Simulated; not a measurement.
# Monolayer H-MoTe2 in a field along the normal: induced dipole (PBEsol)

A gate puts a field across monolayer H-MoTe2. How large is the induced dipole, and what happens to the gap?

All values are computed: unnamed code, PBEsol, plane waves, no spin–orbit coupling; sawtooth field with a dipole correction, atoms held at their zero-field places, cell area 10.72 Å². The field is the one in the vacuum. Energy changes count from the zero-field run.

```
field (V/Å)  dipole (e·Å)  energy change (meV)  gap on the path (eV)
       0.05         0.019                 -0.5                  1.13
        0.1         0.037                 -1.9                  1.13
        0.2             ?                    ?                     ?
        0.3         0.111                -16.7                  1.13
        0.4         0.148                -29.7                  1.13
```

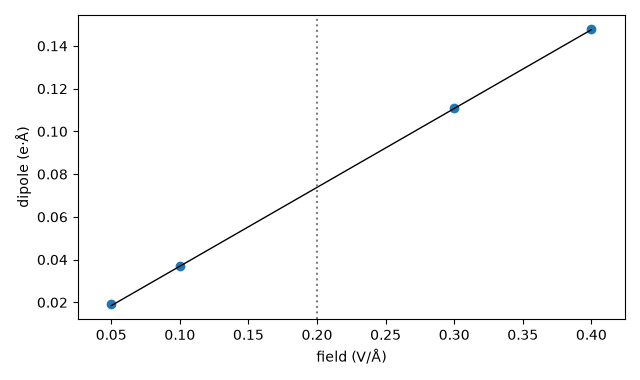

The shown rows (points), the fit (line) and the place of the withheld row (dotted).

**Fit.** A least-squares line through the shown values, as rounded, is dipole = 0.000 + 0.369 × field (V/Å); it misses them by 0.001 e·Å at most. The fit misses the rows by 0.000 e·Å on average, and their plain mean by 0.051 e·Å, so the fit does better. The slope is the electronic polarisability of the cell, α = 0.369 e·Å²/V. It also sets the energy, −αF²/2 for a sheet without a dipole of its own: -29.5 meV at 0.4 V/Å. From the weakest to the strongest field the gap on the path changes by +0.00 eV.

**The withheld row.** The prediction is 0.000 + 0.369 × (0.2) = 0.074 e·Å. The run gave dipole 0.074 e·Å, energy change -7.4 meV, gap on the path 1.13 eV. The miss in dipole is +0.000 e·Å, within the scatter of the fitted rows. The mean of the shown rows would have missed by -0.005 e·Å.

Ions don't move, so the lattice part of the screening is missing; semilocal functionals overestimate polarisabilities somewhat.

Wall times in the study that this comes from, which may hold more runs than are used here (Te2Mo, 3 atoms, cutoff 420 eV), all on 4 threads of Intel Xeon at 2.50GHz (Skylake/Cascade Lake), shared host:

| run | level | k-mesh | runs | wall time |
| --- | --- | --- | --- | --- |
| relaxation of atoms | PBEsol+D3(BJ) | 6×6×1 | 1 | 12 s |
| SCF, states at listed k-points and DOS | PBEsol | 12×12×1 | 1 | 21 s |
| SCF and bands | PBEsol | 12×12×1 | 5 | 19 to 22 s each |

[Logs are printed without paths, hosts, clocks, repeated set-up lines and the standing remarks that a program may print on its own settings, such as how far it seeks lower states.]
